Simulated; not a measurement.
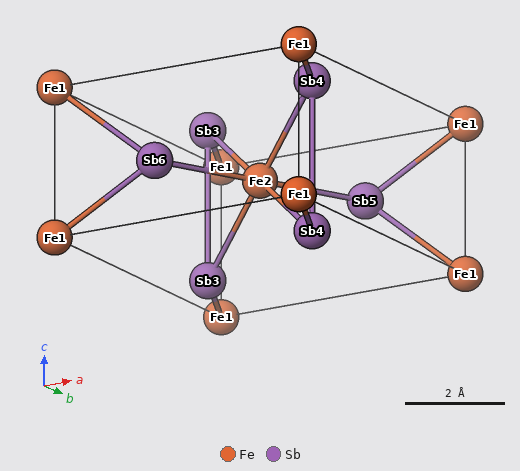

The starting structure (ball-and-stick view of the cell of the calculation, seen at an oblique angle; atoms are numbered from 1 in the order of the input). Near neighbours in the crystal (not all of them lie inside the picture): Fe has 6 Sb at 2.57 to 2.59 Å; Sb has 3 Fe at 2.57 to 2.59 Å and 3 Sb at 2.88 to 3.19 Å.

Geometry relaxation, with input and output: FeSb$_{2}$ (part 1 of 2)

FeSb$_{2}$ (6 atoms in the cell), computed with DFT PBE, scalar-relativistic, plane waves, PAW, spin-polarised.

The structure derives from an entry of the Crystallography Open Database. Figures and captions count atoms from 1; the log counts them from 0 in places.

## The program's output
```
Engine: dft, x86_64-unknown-linux-gnu
Pseudopotentials: kind: paw
Pseudopotential: Fe, paw, valence charge 16, recommended cutoff 420 eV (normal), Fe.paw
Pseudopotential: Sb, paw, valence charge 15, recommended cutoff 420 eV (normal), Sb.paw
Functional definition: PBE
  parameter kappa = 0.804
  parameter beta = 0.06672455060314922
  exchange = pbe_x(kappa = kappa, mu = beta*pi^2/3)
  correlation = pbe_c(beta = beta)
Crystal: 6 atoms, lattice volume = 121.319 Å³
Basis set: ecut = 420 eV, 2381 PW (Γ), exchange–correlation on 80×90×48 points (8 copies of the dense FFT grid, shifted against one another)
Bands: 59, of which v1, the nominal top of the filled ones, is band 46 counted from 1 (45 counted from 0)
Symmetry: 8 space group operations
Space group: Pnnm (ITA 58), of the structure as read, at distance tolerance 5.0e-5 Å
Magnetic group: BNS 58.393 (UNI 491), of the structure as read, at distance tolerance 5.0e-5 Å
k-points: 36 of 96
Non-local potential: Fe, projectors of the file, l = 0: 3, l = 1: 2, l = 2: 3, l = 3: 1
Non-local potential: Sb, projectors of the file, l = 0: 2, l = 1: 2, l = 2: 2, l = 3: 2
PAW form: soft (Blöchl's): semilocal exchange-correlation on the pseudo side does not see the compensation charge
PAW one-centre angular grid: Fe, 590 points (default); XC on 64 Gauss nodes
PAW one-centre angular grid: Sb, 590 points (default); XC on 64 Gauss nodes
Initial density: superposition of atomic densities (chi_scale 0.1, normalization cell)
Starting moments: Σ|m| = 5 μB on 2 of 6 sites
Initial wavefunctions: pseudopotential atomic-orbital guess
Functional: x = pbe(κ = 0.804, μ = 0.2195149727645171), c = pbe(β = 0.06672455060314922)
iter 1 solved again at ethr=2.37e-3 eV; its pass at ethr=3.10e-3 eV (dr2=2.18e0 eV) is discarded
SCF iter   1: F=—  HF=-34896.228632 eV  |F-HF|=—  |Δ(HF+E_count)|=         —  Δρ=2.35e-2 (↑2.06e-2 ↓2.35e-2)  dr2=2.21e0  dr2_m=2.55e-1  M=3.359 μB ∫|m|=4.880 μB  β_m=0.30  ethr=2.37e-3  ⟨swp⟩=1.5  Hψ=21714  notcnv=0
Mixer restart at iter 1: flushing history
preconditioner: auto → Kerker (q_TF=auto, 2.605 Å⁻¹)  [metal: Δε(μ)=0.008 eV  Ē_g=20.804 eV  σ=0.050 eV  W_gap=0.09  n_scr=38 (ndim 8)  ℏωp=29.4 eV  f_vac=0.000  D(μ)=6.34/eV (n_scr^D=68)]
spin=Collinear: Kerker preconditioning applied to the charge; magnetization (m = ρ↑ − ρ↓) channel mixes plain (no charge-response kernel on spin).
SCF iter   2: F=—  HF=-34897.098008 eV  |F-HF|=—  |Δ(HF+E_count)|=   8.69e-1  Δρ=2.40e-2 (↑1.63e-2 ↓2.40e-2)  dr2=2.20e0  dr2_m=2.48e-1  M=3.077 μB ∫|m|=4.716 μB  β_m=0.65  ethr=2.37e-3  ⟨swp⟩=2.0  Hψ=5141  notcnv=0
SCF iter   3: F=—  HF=-34898.553424 eV  |F-HF|=—  |Δ(HF+E_count)|=    1.46e0  Δρ=2.27e-2 (↑1.45e-2 ↓2.27e-2)  dr2=1.54e0  dr2_m=2.78e-1  M=2.621 μB ∫|m|=4.350 μB  β_m=0.41  ethr=2.37e-3  ⟨swp⟩=2.3  Hψ=5594  notcnv=0  defer=323
SCF iter   4: F=—  HF=-34898.852104 eV  |F-HF|=—  |Δ(HF+E_count)|=   2.99e-1  Δρ=1.09e-2 (↑1.09e-2 ↓1.05e-2)  dr2=3.47e-1  dr2_m=9.50e-2  M=2.371 μB ∫|m|=3.791 μB  β_m=0.69  ethr=1.67e-3  ⟨swp⟩=2.2  Hψ=5447  notcnv=0  defer=380
SCF iter   5: F=—  HF=-34898.800090 eV  |F-HF|=—  |Δ(HF+E_count)|=   5.20e-2  Δρ=1.54e-2 (↑1.54e-2 ↓6.67e-3)  dr2=5.92e-1  dr2_m=2.62e-2  M=1.759 μB ∫|m|=2.914 μB  β_m=0.85  ethr=3.77e-4  ⟨swp⟩=3.1  Hψ=7208  notcnv=0  defer=385
SCF iter   6: F=—  HF=-34898.941649 eV  |F-HF|=—  |Δ(HF+E_count)|=   1.42e-1  Δρ=7.05e-3 (↑7.05e-3 ↓1.11e-3)  dr2=8.77e-2  dr2_m=1.27e-2  M=1.740 μB ∫|m|=2.838 μB  β_m=0.92  ethr=3.77e-4  ⟨swp⟩=2.4  Hψ=5885  notcnv=0  defer=395
SCF iter   7: F=—  HF=-34898.962991 eV  |F-HF|=—  |Δ(HF+E_count)|=         —  Δρ=1.01e-2 (↑8.76e-3 ↓1.01e-2)  dr2=4.11e-3  dr2_m=9.72e-2  M=1.458 μB ∫|m|=2.362 μB  β_m=0.92  ethr=9.53e-5  ⟨swp⟩=2.0  Hψ=5753  notcnv=0  defer=398
Mixer restart at iter 7: flushing history
SCF iter   8: F=—  HF=-34898.963741 eV  |F-HF|=—  |Δ(HF+E_count)|=   7.50e-4  Δρ=5.00e-3 (↑3.58e-3 ↓5.00e-3)  dr2=4.69e-3  dr2_m=1.97e-2  M=1.387 μB ∫|m|=2.203 μB  β_m=0.96  ethr=4.46e-6  ⟨swp⟩=2.1  Hψ=7657  notcnv=0  defer=398
SCF iter   9: F=—  HF=-34898.965200 eV  |F-HF|=—  |Δ(HF+E_count)|=   1.46e-3  Δρ=1.90e-3 (↑1.80e-3 ↓1.90e-3)  dr2=7.50e-3  dr2_m=8.25e-4  M=1.359 μB ∫|m|=2.096 μB  β_m=0.98  ethr=4.46e-6  ⟨swp⟩=2.3  Hψ=8321  notcnv=0  defer=402
SCF iter  10: F=—  HF=-34898.966207 eV  |F-HF|=—  |Δ(HF+E_count)|=   1.01e-3  Δρ=1.42e-3 (↑7.93e-4 ↓1.42e-3)  dr2=2.20e-3  dr2_m=6.00e-4  M=1.355 μB ∫|m|=2.086 μB  β_m=0.99  ethr=4.46e-6  ⟨swp⟩=2.0  Hψ=8156  notcnv=0  defer=405
SCF iter  11: F=—  HF=-34898.966563 eV  |F-HF|=—  |Δ(HF+E_count)|=   3.55e-4  Δρ=6.23e-4 (↑5.55e-4 ↓6.23e-4)  dr2=3.52e-4  dr2_m=2.11e-4  M=1.353 μB ∫|m|=2.083 μB  β_m=1.00  ethr=2.39e-6  ⟨swp⟩=2.0  Hψ=8005  notcnv=0  defer=405
SCF iter  12: F=—  HF=-34898.966612 eV  |F-HF|=—  |Δ(HF+E_count)|=   4.96e-5  Δρ=6.71e-4 (↑1.57e-4 ↓6.71e-4)  dr2=4.92e-4  dr2_m=1.71e-4  M=1.344 μB ∫|m|=2.070 μB  β_m=0.99  ethr=3.83e-7  ⟨swp⟩=2.0  Hψ=7593  notcnv=0  defer=405
SCF iter  13: F=—  HF=-34898.966625 eV  |F-HF|=—  |Δ(HF+E_count)|=   1.31e-5  Δρ=4.81e-4 (↑9.54e-5 ↓4.81e-4)  dr2=2.52e-4  dr2_m=8.52e-5  M=1.337 μB ∫|m|=2.059 μB  β_m=0.86  ethr=3.83e-7  ⟨swp⟩=2.4  Hψ=7257  notcnv=0  defer=405
SCF iter  14: F=—  HF=-34898.966596 eV  |F-HF|=—  |Δ(HF+E_count)|=   2.91e-5  Δρ=2.22e-4 (↑1.62e-4 ↓2.22e-4)  dr2=7.42e-6  dr2_m=3.80e-5  M=1.333 μB ∫|m|=2.051 μB  β_m=0.93  ethr=2.73e-7  ⟨swp⟩=1.9  Hψ=4734  notcnv=0  defer=405
SCF iter  15: F=—  HF=-34898.966600 eV  |F-HF|=—  |Δ(HF+E_count)|=   3.99e-6  Δρ=5.67e-5 (↑5.67e-5 ↓5.40e-5)  dr2=6.22e-7  dr2_m=2.89e-6  M=1.331 μB ∫|m|=2.047 μB  β_m=0.96  ethr=8.06e-9  ⟨swp⟩=2.1  Hψ=7508  notcnv=0  defer=405
SCF iter  16: F=—  HF=-34898.966601 eV  |F-HF|=—  |Δ(HF+E_count)|=   4.41e-7  Δρ=1.74e-5 (↑1.42e-5 ↓1.74e-5)  dr2=1.23e-7  dr2_m=1.87e-7  M=1.330 μB ∫|m|=2.046 μB  β_m=0.95  ethr=6.76e-10  ⟨swp⟩=2.0  Hψ=7586  notcnv=0  defer=405
SCF iter  17: F=—  HF=-34898.966601 eV  |F-HF|=—  |Δ(HF+E_count)|=   1.75e-7  Δρ=2.90e-6 (↑2.10e-6 ↓2.90e-6)  dr2=7.01e-9  dr2_m=3.61e-9  M=1.330 μB ∫|m|=2.046 μB  β_m=0.97  ethr=1.34e-10  ⟨swp⟩=2.0  Hψ=7577  notcnv=0  defer=405
SCF iter  18: F=-34898.966601 eV  HF=-34898.966601 eV  |F-HF|=1.03e-9  |Δ(HF+E_count)|=   3.57e-9  Δρ=5.44e-7 (↑5.44e-7 ↓4.42e-7)  dr2=1.26e-9  dr2_m=2.36e-11  M=1.330 μB ∫|m|=2.046 μB  ethr=7.62e-12  ⟨swp⟩=8.5  Hψ=18496  notcnv=0
SCF 1 converged in 18 iterations: F = -34898.966601 eV  dr2 = 1.26e-9
  greatest PAW one-centre occupation: 1.001 electrons in one spin orbital (limit 2), on the Fe atom at site 1 (counted from 0), in its partial waves of l = 1
relax step   1: F+E_penalty+E_count = -34898.96660089 eV  Δ(F+E_penalty+E_count) = +0.000e0 eV  max|allowed force component| = 4.032e-1 eV/Å  Δτ_max = 0.0000 Å  P = +1.054 GPa  Ω = 121.319 Å³  (18 SCF iters, dr2 threshold 1.00e-7 eV, accepted)
Crystal: 6 atoms, lattice volume = 127.932 Å³
Basis set: ecut = 420 eV, 2525 PW (Γ), exchange–correlation on 80×90×48 points (8 copies of the dense FFT grid, shifted against one another)
Initial density: handed on by an earlier stage of this run
Starting moments: Σ|m| = 5 μB on 2 of 6 sites; this step starts from the density that it was given
Initial wavefunctions: those handed on with the density
iter 1 solved again at ethr=3.86e-5 eV; its pass at ethr=3.10e-3 eV (dr2=3.55e-2 eV) is discarded
SCF iter   1: F=—  HF=-34898.925721 eV  |F-HF|=—  |Δ(HF+E_count)|=         —  Δρ=1.74e-2 (↑1.74e-2 ↓1.52e-2)  dr2=3.53e-2  dr2_m=2.94e-1  M=2.000 μB ∫|m|=2.551 μB  β_m=0.30  ethr=3.86e-5  ⟨swp⟩=2.2  Hψ=24717  notcnv=0
preconditioner: auto → Kerker (q_TF=auto, 2.582 Å⁻¹)  [metal: Δε(μ)=0.012 eV  Ē_g=7.684 eV  σ=0.050 eV  W_gap=0.14  n_scr=38 (ndim 8)  ℏωp=19.7 eV  f_vac=0.000  D(μ)=6.04/eV (n_scr^D=60)]
spin=Collinear: Kerker preconditioning applied to the charge; magnetization (m = ρ↑ − ρ↓) channel mixes plain (no charge-response kernel on spin).
SCF iter   2: F=—  HF=-34898.928218 eV  |F-HF|=—  |Δ(HF+E_count)|=   2.50e-3  Δρ=1.27e-2 (↑1.27e-2 ↓1.19e-2)  dr2=1.98e-2  dr2_m=1.68e-1  M=2.031 μB ∫|m|=2.600 μB  β_m=0.65  ethr=3.84e-5  ⟨swp⟩=1.8  Hψ=4847  notcnv=0
SCF iter   3: F=—  HF=-34898.934681 eV  |F-HF|=—  |Δ(HF+E_count)|=   6.46e-3  Δρ=1.20e-3 (↑1.03e-3 ↓1.20e-3)  dr2=3.43e-3  dr2_m=3.49e-4  M=2.046 μB ∫|m|=2.735 μB  β_m=0.59  ethr=2.15e-5  ⟨swp⟩=2.2  Hψ=8292  notcnv=0  defer=1
SCF iter   4: F=—  HF=-34898.932958 eV  |F-HF|=—  |Δ(HF+E_count)|=   1.72e-3  Δρ=7.07e-4 (↑7.07e-4 ↓5.00e-4)  dr2=2.64e-3  dr2_m=1.32e-4  M=2.045 μB ∫|m|=2.735 μB  β_m=0.75  ethr=3.73e-6  ⟨swp⟩=2.0  Hψ=8391  notcnv=0  defer=14
SCF iter   5: F=—  HF=-34898.933154 eV  |F-HF|=—  |Δ(HF+E_count)|=   1.96e-4  Δρ=5.18e-4 (↑2.33e-4 ↓5.18e-4)  dr2=1.06e-3  dr2_m=9.40e-5  M=2.045 μB ∫|m|=2.744 μB  β_m=0.87  ethr=2.87e-6  ⟨swp⟩=2.0  Hψ=4775  notcnv=0  defer=4
SCF iter   6: F=—  HF=-34898.932943 eV  |F-HF|=—  |Δ(HF+E_count)|=   2.12e-4  Δρ=1.97e-4 (↑1.97e-4 ↓8.09e-5)  dr2=6.70e-5  dr2_m=7.94e-6  M=2.046 μB ∫|m|=2.757 μB  β_m=0.94  ethr=1.15e-6  ⟨swp⟩=2.0  Hψ=5463  notcnv=0  defer=3
SCF iter   7: F=—  HF=-34898.932976 eV  |F-HF|=—  |Δ(HF+E_count)|=   3.37e-5  Δρ=1.15e-4 (↑8.25e-5 ↓1.15e-4)  dr2=4.24e-5  dr2_m=3.88e-7  M=2.046 μB ∫|m|=2.757 μB  β_m=0.97  ethr=7.28e-8  ⟨swp⟩=2.4  Hψ=6795  notcnv=0  defer=3
SCF iter   8: F=—  HF=-34898.933004 eV  |F-HF|=—  |Δ(HF+E_count)|=   2.76e-5  Δρ=5.53e-5 (↑3.39e-5 ↓5.53e-5)  dr2=1.16e-5  dr2_m=1.60e-7  M=2.046 μB ∫|m|=2.755 μB  β_m=0.98  ethr=4.61e-8  ⟨swp⟩=2.2  Hψ=5837  notcnv=0  defer=3
SCF iter   9: F=—  HF=-34898.933010 eV  |F-HF|=—  |Δ(HF+E_count)|=   5.89e-6  Δρ=9.37e-6 (↑4.71e-6 ↓9.37e-6)  dr2=3.02e-7  dr2_m=2.33e-8  M=2.046 μB ∫|m|=2.753 μB  β_m=0.99  ethr=1.26e-8  ⟨swp⟩=2.1  Hψ=7479  notcnv=0  defer=4
SCF iter  10: F=—  HF=-34898.933010 eV  |F-HF|=—  |Δ(HF+E_count)|=   1.05e-7  Δρ=3.79e-6 (↑2.31e-6 ↓3.79e-6)  dr2=6.28e-8  dr2_m=1.05e-9  M=2.046 μB ∫|m|=2.753 μB  β_m=1.00  ethr=3.28e-10  ⟨swp⟩=2.8  Hψ=8124  notcnv=0  defer=4
SCF iter  11: F=—  HF=-34898.933010 eV  |F-HF|=—  |Δ(HF+E_count)|=   1.10e-7  Δρ=2.69e-6 (↑1.92e-6 ↓2.69e-6)  dr2=3.12e-8  dr2_m=2.18e-10  M=2.046 μB ∫|m|=2.753 μB  β_m=1.00  ethr=6.82e-11  ⟨swp⟩=2.0  Hψ=5358  notcnv=0  defer=4
SCF iter  12: F=-34898.933010 eV  HF=-34898.933010 eV  |F-HF|=2.63e-8  |Δ(HF+E_count)|=   2.48e-8  Δρ=2.40e-6 (↑2.07e-6 ↓2.40e-6)  dr2=2.75e-8  dr2_m=4.83e-11  M=2.046 μB ∫|m|=2.753 μB  ethr=3.39e-11  ⟨swp⟩=3.4  Hψ=13498  notcnv=0
the search or the solves at the SCF's close seem to have found levels that the self-consistency loop had missed (the run counts 1). By its estimate they hold under 1e-12 electrons; where the run keeps them, the occupations were computed again with them
SCF 2 converged in 12 iterations: F = -34898.933010 eV  dr2 = 2.75e-8
[... from here on the iterations of each SCF are left out, up to the last one ...]
relax step   2: F+E_penalty+E_count = -34898.93300977 eV  Δ(F+E_penalty+E_count) = +3.359e-2 eV  max|allowed force component| = 3.407e-1 eV/Å  Δτ_max = 0.1311 Å  P = -2.019 GPa  Ω = 127.932 Å³  energy of the carried Pulay correction = -2.256e-3 eV  (12 SCF iters, dr2 threshold 6.00e-7 eV, rejected (line search))
Crystal: 6 atoms, lattice volume = 123.632 Å³
Basis set: ecut = 420 eV, 2433 PW (Γ), exchange–correlation on 80×90×48 points (8 copies of the dense FFT grid, shifted against one another)
preconditioner: auto → Kerker (q_TF=auto, 2.437 Å⁻¹)  [metal: Δε(μ)=0.004 eV  Ē_g=20.997 eV  σ=0.050 eV  W_gap=0.04  n_scr=38 (ndim 8)  ℏωp=29.1 eV  f_vac=0.000  D(μ)=7.90/eV (n_scr^D=78)]
spin=Collinear: Kerker preconditioning applied to the charge; magnetization (m = ρ↑ − ρ↓) channel mixes plain (no charge-response kernel on spin).
SCF 3 converged in 15 iterations: F = -34899.023383 eV  dr2 = 1.28e-10
relax step   3: F+E_penalty+E_count = -34899.02338250 eV  Δ(F+E_penalty+E_count) = -5.678e-2 eV  max|allowed force component| = 8.019e-2 eV/Å  Δτ_max = 0.0568 Å  P = -0.267 GPa  Ω = 123.632 Å³  energy of the carried Pulay correction = -8.029e-4 eV  (15 SCF iters, accepted)
Crystal: 6 atoms, lattice volume = 123.516 Å³
Basis set: ecut = 420 eV, 2425 PW (Γ), exchange–correlation on 80×90×48 points (8 copies of the dense FFT grid, shifted against one another)
preconditioner: auto → Kerker (q_TF=auto, 2.437 Å⁻¹)  [metal: Δε(μ)=0.007 eV  Ē_g=21.002 eV  σ=0.050 eV  W_gap=0.07  n_scr=38 (ndim 8)  ℏωp=29.1 eV  f_vac=0.000  D(μ)=6.22/eV (n_scr^D=60)]
spin=Collinear: Kerker preconditioning applied to the charge; magnetization (m = ρ↑ − ρ↓) channel mixes plain (no charge-response kernel on spin).
SCF 4 converged in 9 iterations: F = -34899.020265 eV  dr2 = 3.67e-7
relax step   4: F+E_penalty+E_count = -34899.02026505 eV  Δ(F+E_penalty+E_count) = +3.117e-3 eV  max|allowed force component| = 4.313e-2 eV/Å  Δτ_max = 0.0167 Å  P = -0.057 GPa  Ω = 123.516 Å³  energy of the carried Pulay correction = -7.629e-4 eV  (9 SCF iters, dr2 threshold 6.00e-7 eV, rejected (line search))
Crystal: 6 atoms, lattice volume = 123.438 Å³
preconditioner: auto → Kerker (q_TF=auto, 2.437 Å⁻¹)  [metal: Δε(μ)=0.003 eV  Ē_g=21.003 eV  σ=0.050 eV  W_gap=0.03  n_scr=38 (ndim 8)  ℏωp=29.1 eV  f_vac=0.000  D(μ)=6.32/eV (n_scr^D=60)]
spin=Collinear: Kerker preconditioning applied to the charge; magnetization (m = ρ↑ − ρ↓) channel mixes plain (no charge-response kernel on spin).
the search or the solves at the SCF's close seem to have found levels that the self-consistency loop had missed (the run counts 1). By its estimate they hold under 1e-12 electrons; where the run keeps them, the occupations were computed again with them
SCF 5 converged in 11 iterations: F = -34899.026336 eV  dr2 = 7.76e-11
relax step   5: F+E_penalty+E_count = -34899.02633565 eV  Δ(F+E_penalty+E_count) = -2.953e-3 eV  max|allowed force component| = 1.296e-2 eV/Å  Δτ_max = 0.0094 Å  P = -0.076 GPa  Ω = 123.438 Å³  energy of the carried Pulay correction = -7.361e-4 eV  (11 SCF iters, accepted)
Initial wavefunctions: pseudopotential atomic-orbital guess (no wavefunctions were taken with the density)
iter 1 solved again at ethr=1.53e-7 eV; its pass at ethr=3.10e-3 eV (dr2=1.41e-4 eV) is discarded
SCF iter   1: F=—  HF=-34899.025998 eV  |F-HF|=—  |Δ(HF+E_count)|=         —  Δρ=2.05e-4 (↑2.05e-4 ↓1.84e-4)  dr2=4.77e-6  dr2_m=5.77e-7  M=1.442 μB ∫|m|=2.178 μB  β_m=0.65  ethr=1.53e-7  ⟨swp⟩=3.1  Hψ=27871  notcnv=0
preconditioner: auto → Kerker (q_TF=auto, 2.437 Å⁻¹)  [metal: Δε(μ)=0.004 eV  Ē_g=21.003 eV  σ=0.050 eV  W_gap=0.05  n_scr=38 (ndim 8)  ℏωp=29.1 eV  f_vac=0.000  D(μ)=6.13/eV (n_scr^D=60)]
spin=Collinear: Kerker preconditioning applied to the charge; magnetization (m = ρ↑ − ρ↓) channel mixes plain (no charge-response kernel on spin).
SCF iter   2: F=—  HF=-34899.027003 eV  |F-HF|=—  |Δ(HF+E_count)|=   1.00e-3  Δρ=7.36e-5 (↑7.36e-5 ↓6.62e-5)  dr2=5.33e-7  dr2_m=1.46e-7  M=1.442 μB ∫|m|=2.179 μB  β_m=0.64  ethr=5.18e-9  ⟨swp⟩=2.5  Hψ=6283  notcnv=0
SCF iter   3: F=—  HF=-34899.027150 eV  |F-HF|=—  |Δ(HF+E_count)|=   1.46e-4  Δρ=7.36e-6 (↑7.36e-6 ↓6.56e-6)  dr2=2.38e-8  dr2_m=9.07e-10  M=1.442 μB ∫|m|=2.179 μB  β_m=0.60  ethr=5.79e-10  ⟨swp⟩=2.0  Hψ=6510  notcnv=0
SCF iter   4: F=—  HF=-34899.027134 eV  |F-HF|=—  |Δ(HF+E_count)|=   1.55e-5  Δρ=3.44e-6 (↑3.44e-6 ↓2.42e-6)  dr2=3.56e-8  dr2_m=5.68e-10  M=1.442 μB ∫|m|=2.179 μB  β_m=0.60  ethr=2.59e-11  ⟨swp⟩=2.0  Hψ=7584  notcnv=0
SCF iter   5: F=—  HF=-34899.027134 eV  |F-HF|=—  |Δ(HF+E_count)|=   1.43e-9  Δρ=2.37e-6 (↑2.22e-6 ↓2.37e-6)  dr2=2.43e-8  dr2_m=8.43e-11  M=1.442 μB ∫|m|=2.179 μB  β_m=0.80  ethr=2.59e-11  ⟨swp⟩=2.0  Hψ=4972  notcnv=0
SCF iter   6: F=—  HF=-34899.027134 eV  |F-HF|=—  |Δ(HF+E_count)|=   8.75e-8  Δρ=2.40e-6 (↑6.69e-7 ↓2.40e-6)  dr2=9.74e-9  dr2_m=2.29e-9  M=1.442 μB ∫|m|=2.179 μB  β_m=0.81  ethr=2.59e-11  ⟨swp⟩=2.4  Hψ=7336  notcnv=0
SCF iter   7: F=—  HF=-34899.027134 eV  |F-HF|=—  |Δ(HF+E_count)|=  4.15e-10  Δρ=1.25e-6 (↑4.27e-7 ↓1.25e-6)  dr2=1.61e-9  dr2_m=7.51e-10  M=1.442 μB ∫|m|=2.179 μB  β_m=0.90  ethr=1.06e-11  ⟨swp⟩=2.0  Hψ=4812  notcnv=0
SCF iter   8: F=—  HF=-34899.027134 eV  |F-HF|=—  |Δ(HF+E_count)|=   3.32e-9  Δρ=4.79e-7 (↑4.79e-7 ↓3.67e-7)  dr2=6.80e-11  dr2_m=1.91e-10  M=1.442 μB ∫|m|=2.179 μB  β_m=0.95  ethr=1.75e-12  ⟨swp⟩=2.8  Hψ=7832  notcnv=0
SCF iter   9: F=-34899.027134 eV  HF=-34899.027134 eV  |F-HF|=4.37e-11  |Δ(HF+E_count)|=  9.46e-11  Δρ=1.57e-7 (↑1.57e-7 ↓6.09e-8)  dr2=6.04e-11  dr2_m=3.37e-12  M=1.442 μB ∫|m|=2.179 μB  ethr=1.00e-12  ⟨swp⟩=2.3  Hψ=10831  notcnv=0
SCF 6 converged in 9 iterations: F = -34899.027134 eV  dr2 = 6.04e-11
relax step   6: F+E_penalty+E_count = -34899.02713443 eV  Δ(F+E_penalty+E_count) = -7.988e-4 eV  max|allowed force component| = 1.290e-2 eV/Å  Δτ_max = 0.0000 Å  P = -0.074 GPa  Ω = 123.438 Å³  stress off target by 1.76e-1 GPa  SCF on the basis re-selected at this cell (its energy is not comparable with the rows above)  (9 SCF iters)
```

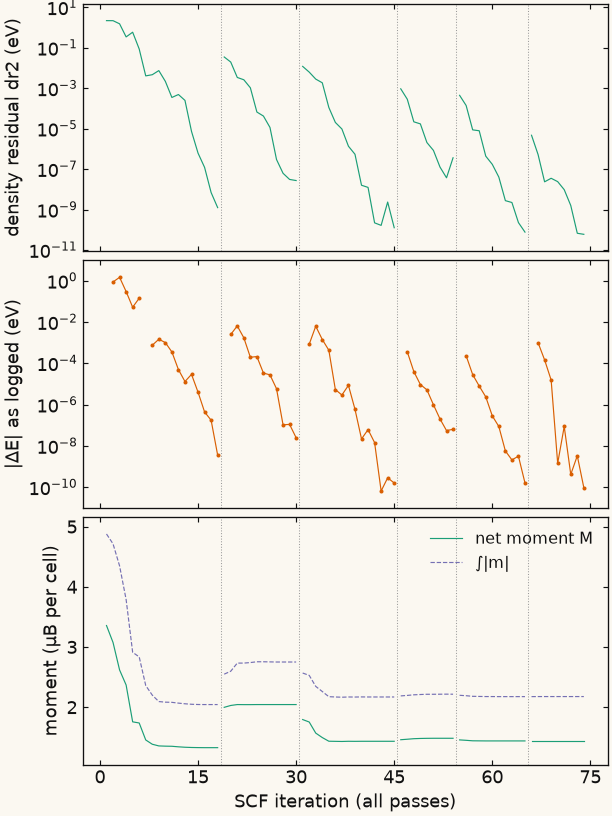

Convergence of the self-consistent field: density residual dr2, size of the energy change and magnetic moment against the SCF iteration. The dotted lines part the SCF passes of the relaxation: geometry steps, rejected trials and re-solves on a re-selected basis. The 6 passes take 9 to 18 iterations each, 74 in all. The net moment goes from 3.4 to 1.4 μB per cell.

Timing: the PBE cell relaxation behind this (6 atoms in its input) needed 55 s on 8 threads of Intel Xeon Platinum 8259CL (Skylake/Cascade Lake), with a peak memory of 1 GiB. The command was `dft run input.yaml --threads 8 --pin off --max-ram 22528MiB --backend cpu --events-out ev --progress --plain --runs-dir out`. The host was shared, so the time is rough. The program was a development build.
